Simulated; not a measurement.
# Valence photoemission of TiC: which shell makes which peak

TiC in the cubic space group Fm3̄m, a = 4.261 Å. Calculated with the LDA functional (a plane-wave cutoff of 420 eV and 18 × 18 × 18 k-points); the density of states was taken on 30 × 30 × 30 k-points. Each shell's density of states is weighted with its atomic cross section and broadened (Gaussian of 0.35 eV, Lorentzian of 0.1 eV growing by 0.05 eV per eV of depth).

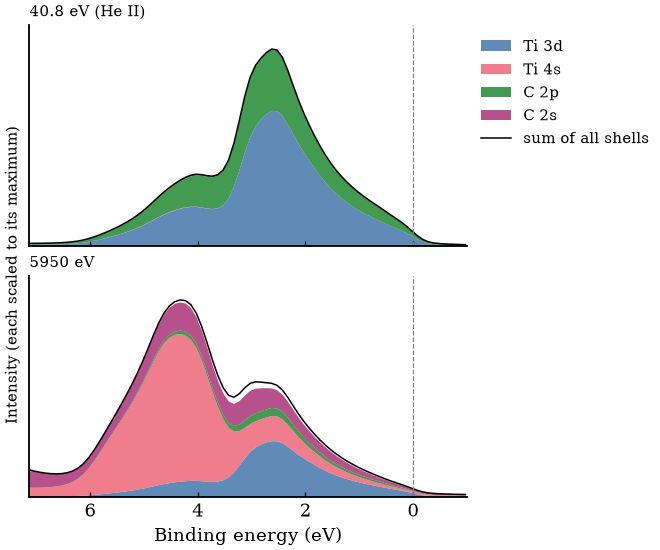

At 40.8 eV the plotted intensity is mostly Ti 3d (64 %) with C 2p (34 %). At 5950 eV the plotted intensity is a mix of Ti 4s (54 %), Ti 3d (21 %) and C 2s (18 %). The share of Ti 4s grows the most on going to the higher photon energy. Between 40.8 and 5950 eV the cross section per electron falls by a factor of 6.6 × 10⁶ for Ti 3d and of 6000 for Ti 4s. Another strong line lies outside the plot: C 2s at 9.5 eV (with 5950 eV photons).

The levels are Kohn–Sham ones, so measured peaks can lie elsewhere, and satellites and background are missing.

The run (SCF and DOS, LDA, TiC, 2 atoms, k-mesh 18×18×18, cutoff 420 eV, dense mesh 30×30×30) took 2.3 s on 4 threads of Arm Neoverse V2, shared host.
